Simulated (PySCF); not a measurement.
# BP: charges calculation

System: BP (F-43m, 2 atoms in the cell).
Method: Hartree-Fock of a periodic cell in Gaussian orbitals, HF, DZVP-MOLOPT-HYB/GTH-HYB (UZH), no spin polarisation (PySCF 2.14.0).

The structure derives from an entry of the Crystallography Open Database.

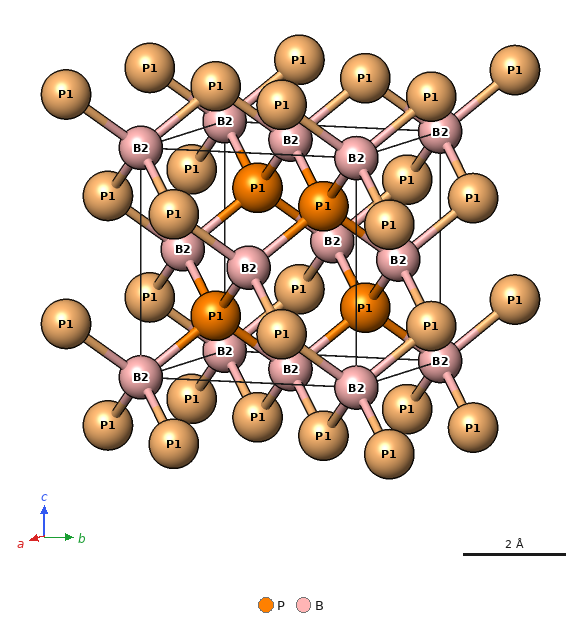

The input geometry (ball-and-stick view of the cell 4 times as large as that of the calculation, set on its symmetry axes, seen slightly off an axis; neighbours outside the cell are drawn fainter; atoms are numbered from 1 in the order of the input). Near neighbours in the crystal (not all of them lie inside the picture): P has 4 B at 1.97 Å; B has 4 P at 1.97 Å.

Key numbers

| quantity | value |
| --- | --- |
| outcome | converged |
| space group (tolerance 0.01 Å) | F-43m (216) |
| electrons treated | 8 |
| free energy | −247.9501 eV |
| total energy | −247.9501 eV |
| Fermi energy of the self-consistent step | 5.903 eV |
| gap on the k-point mesh | 10.73 eV |
| hardware | 4 threads of Arm Neoverse V2, 24 GiB of memory available, shared host |
| wall time | 2.9 min (CPU time 7.2 min) |
| peak memory | 0.26 GiB |

Notes on the run: Even tempered Gaussians are generated as DF auxbasis for  P B. Points of doubt noted for this run: coarse mesh; mesh coarse for exact exchange. The k-point mesh is coarse for a cell of this size, so the results may not be converged.

Input file
```python
import json
import numpy as np
from pyscf.pbc import gto, scf, dft, df
from pyscf.pbc.tools import pyscf_ase
from ase.spacegroup import crystal

atoms = crystal(['P', 'B'], [[0.25, 0.25, 0.25], [0.0, 0.0, 0.0]],
                spacegroup=216, setting=1, cellpar=[4.538, 4.538, 4.538, 90.0, 90.0, 90.0], primitive_cell=True)  # F-43m: P 4c, B 4a
cell = pyscf_ase.cell_from_ase(atoms)
cell.basis = {'B': 'DZVP-MOLOPT-HYB-GTH-q3', 'P': 'DZVP-MOLOPT-HYB-GTH-q5'}
cell.pseudo = {'B': 'GTH-HYB-q3', 'P': 'GTH-HYB-q5'}
cell.ke_cutoff = 110  # hartree
cell.exp_to_discard = 0.02
cell.precision = 1e-08
cell.max_memory = 5040  # MB
cell.verbose = 4
cell.build()

res = {}
kpts = cell.make_kpts([2, 2, 2])
mf = scf.KRHF(cell, kpts, exxdiv='ewald')
mf = mf.density_fit()
mf.with_df._cderi_to_save = 'cderi.h5'
mf.with_df.build(j_only=False)
mf.conv_tol = 1e-07
mf.max_cycle = 60

mf.kernel()
res.update(converged=bool(mf.converged), e_tot=mf.e_tot, nelec=cell.nelectron, nao=cell.nao, mesh=list(map(int, cell.mesh)), a=cell.lattice_vectors().tolist(), coords=cell.atom_coords().tolist(),
           mo_energy=[np.real(x).tolist() for x in mf.mo_energy], mo_occ=[np.real(x).tolist() for x in mf.mo_occ])
res.update(kpts=cell.get_scaled_kpts(kpts).tolist())
res['parts'] = {k: float(np.real(v)) for k, v in mf.scf_summary.items() if np.isscalar(v)}
json.dump(res, open('results.json', 'w'))
if not mf.converged:
    raise SystemExit('SCF not converged')

print('levels (eV)')
for i, kp in enumerate(res['kpts'][:40]):
    print('k %7.4f %7.4f %7.4f  ' % tuple(kp), ' '.join('%.3f' % (x * 27.211386) for x in res['mo_energy'][i][:9]))

# Mulliken populations
dm, s = np.asarray(mf.make_rdm1()), np.asarray(mf.get_ovlp())
sites = cell.aoslice_by_atom()[:, 2:]
tot = np.einsum('kij,kji->i', dm, s).real / len(kpts)
res['mulliken'] = [cell.atom_charge(i) - tot[a0:a1].sum() for i, (a0, a1) in enumerate(sites)]
print('Mulliken charges', np.round(res['mulliken'], 5))
res['meta_lowdin'] = mf.mulliken_meta()[1].tolist()
res['done'] = True
json.dump(res, open('results.json', 'w'))
```

Command:
```bash
OMP_NUM_THREADS=4 python -u run.py > log
```

What the program printed
```
Discarded 0 diffused primitive functions, 0 contracted functions

PySCF version 2.14.0

[INPUT] verbose = 4
[INPUT] num. atoms = 2
[INPUT] num. electrons = 8
[INPUT] charge = 0
[INPUT] spin (= nelec alpha-beta = 2S) = 0
[INPUT] symmetry False subgroup None
[INPUT] Mole.unit = angstrom
[INPUT] Symbol           X                Y                Z      unit          X                Y                Z       unit  Magmom
[INPUT]  1 P      1.134500000000   1.134500000000   1.134500000000 AA    2.143894288319   2.143894288319   2.143894288319 Bohr   0.0
[INPUT]  2 B      0.000000000000   0.000000000000   0.000000000000 AA    0.000000000000   0.000000000000   0.000000000000 Bohr   0.0

nuclear repulsion = -10.4916197711523
number of shells = 6
number of NR pGTOs = 81
number of NR cGTOs = 26
basis = {'B': 'DZVP-MOLOPT-HYB-GTH-q3', 'P': 'DZVP-MOLOPT-HYB-GTH-q5'}
ecp = {}
lattice vectors  a1 [0.000000000, 4.287788577, 4.287788577]
                 a2 [4.287788577, 0.000000000, 4.287788577]
                 a3 [4.287788577, 4.287788577, 0.000000000]
dimension = 3
low_dim_ft_type = None
Cell volume = 157.663
exp_to_discard = 0.02
rcut = 28.005056706690254 (nimgs = [6 6 6])
precision = 1e-08
pseudo = {'B': 'GTH-HYB-q3', 'P': 'GTH-HYB-q5'}
ke_cutoff = 110
    = [31 31 31] mesh (29791 PWs)

******** <class 'pyscf.pbc.df.df.GDF'> ********
auxbasis = None
exp_to_discard = 0.02
len(kpts) = 8
ETB for P: l = 0, exps = 0.15624247607986 * 2^n , n = 0..4
ETB for P: l = 1, exps = 0.15624247607986 * 2^n , n = 0..4
ETB for P: l = 2, exps = 0.15624247607986 * 2^n , n = 0..4
ETB for P: l = 3, exps = 0.15624247607986 * 2^n , n = 0..4
ETB for P: l = 4, exps = 0.15624247607986 * 2^n , n = 0..4
ETB for B: l = 0, exps = 0.1410180343037 * 2^n , n = 0..5
ETB for B: l = 1, exps = 0.1410180343037 * 2^n , n = 0..5
ETB for B: l = 2, exps = 0.1410180343037 * 2^n , n = 0..5
ETB for B: l = 3, exps = 0.1410180343037 * 2^n , n = 0..5
ETB for B: l = 4, exps = 0.1410180343037 * 2^n , n = 0..5

WARN: Even tempered Gaussians are generated as DF auxbasis for  P B

Drop 0 primitive fitting functions
make aux basis, num shells = 55, num cGTOs = 275
auxcell.rcut 16.68446708485698

******** <class 'pyscf.pbc.df.rsdf_builder._RSGDFBuilder'> ********
mesh = [7 7 7] (343 PWs)
ke_cutoff = 4.831428190502844
omega = 0.27211405914274944
exclude_d_aux = True
exclude_dd_block = True
j2c_eig_always = False
has_long_range = True

******** <class 'pyscf.pbc.scf.khf.KRHF'> ********
method = KRHF
initial guess = minao
damping factor = 0
level_shift factor = 0
DIIS = <class 'pyscf.scf.diis.CDIIS'>
diis_start_cycle = 1
diis_space = 8
diis_damp = 0
SCF conv_tol = 1e-07
SCF conv_tol_grad = None
SCF max_cycles = 60
direct_scf = True
direct_scf_tol = 1e-13

******** PBC SCF flags ********
N kpts = 8
Exchange divergence treatment (exxdiv) = ewald
    madelung (= occupied orbital energy shift) = 0.26732090401414993
    Total energy shift due to Ewald probe charge = -1/2 * Nelec*madelung = -1.06928361606
DF object = <pyscf.pbc.df.df.GDF object>
Set gradient conv threshold to 0.000316228

******** <class 'pyscf.pbc.df.rsdf_builder._RSNucBuilder'> ********
mesh = [11 11 11] (1331 PWs)
ke_cutoff = 13.420633862507898
omega = 0.4624449001892371
exclude_d_aux = False
exclude_dd_block = True
j2c_eig_always = False
has_long_range = True
init E= -9.44171452075774
  HOMO = 0.444737754296  LUMO = 0.532658095649  gap/eV = 2.39243
cycle= 1 E= -9.08956691167761  delta_E= 0.352  |g|= 0.608  |ddm|= 8.08
  HOMO = 0.222879490328  LUMO = 0.605704735654  gap/eV = 10.41721
cycle= 2 E= -9.10927314696228  delta_E= -0.0197  |g|= 0.165  |ddm|= 1.26
  HOMO = 0.217040686521  LUMO = 0.611102171008  gap/eV = 10.72296
cycle= 3 E= -9.11172142118221  delta_E= -0.00245  |g|= 0.0507  |ddm|= 0.471
  HOMO = 0.216835478768  LUMO = 0.611719599759  gap/eV = 10.74534
cycle= 4 E= -9.11195516218393  delta_E= -0.000234  |g|= 0.0146  |ddm|= 0.17
  HOMO = 0.216872402577  LUMO = 0.611453399069  gap/eV = 10.73710
cycle= 5 E= -9.11199730062324  delta_E= -4.21e-05  |g|= 0.00276  |ddm|= 0.104
  HOMO = 0.216920155234  LUMO = 0.611438482069  gap/eV = 10.73539
cycle= 6 E= -9.1119988543541  delta_E= -1.55e-06  |g|= 0.000322  |ddm|= 0.0232
  HOMO = 0.216933144451  LUMO = 0.611432092562  gap/eV = 10.73486
cycle= 7 E= -9.11199887374185  delta_E= -1.94e-08  |g|= 5.27e-05  |ddm|= 0.00216
  HOMO = 0.216929767301  LUMO = 0.611432646627  gap/eV = 10.73497
Extra cycle  E= -9.11199887413048  delta_E= -3.89e-10  |g|= 2.1e-05  |ddm|= 0.000201
converged SCF energy = -9.11199887413048
levels (eV)
k  0.0000  0.0000  0.0000   -14.226 5.903 5.903 5.903 18.906 18.906 18.906 24.777 30.427
k  0.0000  0.0000  0.5000   -9.720 -5.109 3.880 3.880 19.471 20.700 20.700 30.741 34.469
k -0.0000  0.5000  0.0000   -9.720 -5.109 3.880 3.880 19.471 20.700 20.700 30.741 34.469
k  0.0000  0.5000  0.5000   -7.482 -4.975 1.088 1.088 16.638 16.749 29.852 29.852 35.629
k  0.5000 -0.0000 -0.0000   -9.720 -5.109 3.880 3.880 19.471 20.700 20.700 30.741 34.469
k  0.5000  0.0000  0.5000   -7.482 -4.975 1.088 1.088 16.638 16.749 29.852 29.852 35.629
k  0.5000  0.5000  0.0000   -7.482 -4.975 1.088 1.088 16.638 16.749 29.852 29.852 35.629
k  0.5000  0.5000  0.5000   -9.720 -5.109 3.880 3.880 19.471 20.700 20.700 30.741 34.469
Mulliken charges [ 0.38485 -0.38485]
 ** Mulliken pop on meta-lowdin orthogonal AOs **
 ** Mulliken pop  **
pop of  0 P 3s            1.08521
pop of  0 P 4s            0.00201
pop of  0 P 3px           1.00846
pop of  0 P 3py           1.00846
pop of  0 P 3pz           1.00846
pop of  0 P 4px           0.00166
pop of  0 P 4py           0.00166
pop of  0 P 4pz           0.00166
pop of  0 P 3dxy          0.01358
pop of  0 P 3dyz          0.01358
pop of  0 P 3dz^2         0.00043
pop of  0 P 3dxz          0.01358
pop of  0 P 3dx2-y2       0.00043
pop of  1 B 2s            0.93735
pop of  1 B 3s            0.00088
pop of  1 B 2px           0.95935
pop of  1 B 2py           0.95935
pop of  1 B 2pz           0.95935
pop of  1 B 3px           0.00165
pop of  1 B 3py           0.00165
pop of  1 B 3pz           0.00165
pop of  1 B 3dxy          0.00643
pop of  1 B 3dyz          0.00643
pop of  1 B 3dz^2         0.00016
pop of  1 B 3dxz          0.00643
pop of  1 B 3dx2-y2       0.00016
 ** Mulliken atomic charges  **
charge of    0P =      0.84082
charge of    1B =     -0.84082
```
